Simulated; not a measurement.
# The crystal structure of La₂Hf₂O₇

La₂Hf₂O₇ in the cubic space group Fd3̄m; a = 10.711 Å. Cell and atoms were relaxed with PBEsol.

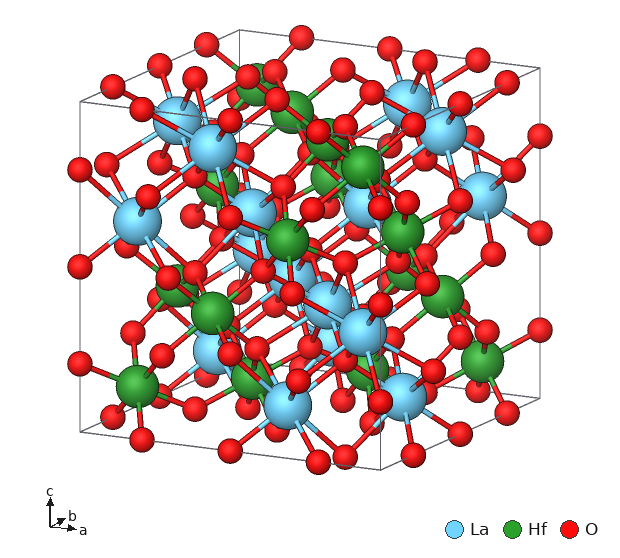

Thin lines mark the conventional cell. Atoms beyond the cell are drawn where they complete the neighbours of those inside.

## Read from the plot

1. How many O atoms surround each La, and how far away?
2. By how many O atoms is Hf surrounded, and in which shape?

## Answers

1. Eight O, two at 2.32 Å and six at 2.62 Å.
2. Six O, at the corners of a distorted octahedron, 2.08 Å away.

The run (cell relaxation, PBEsol, La2Hf2O7, 22 atoms, k-mesh 5×5×5, cutoff 420 eV) took 27 s on 4 threads of Intel Xeon Platinum 8559C (Emerald Rapids), shared host.
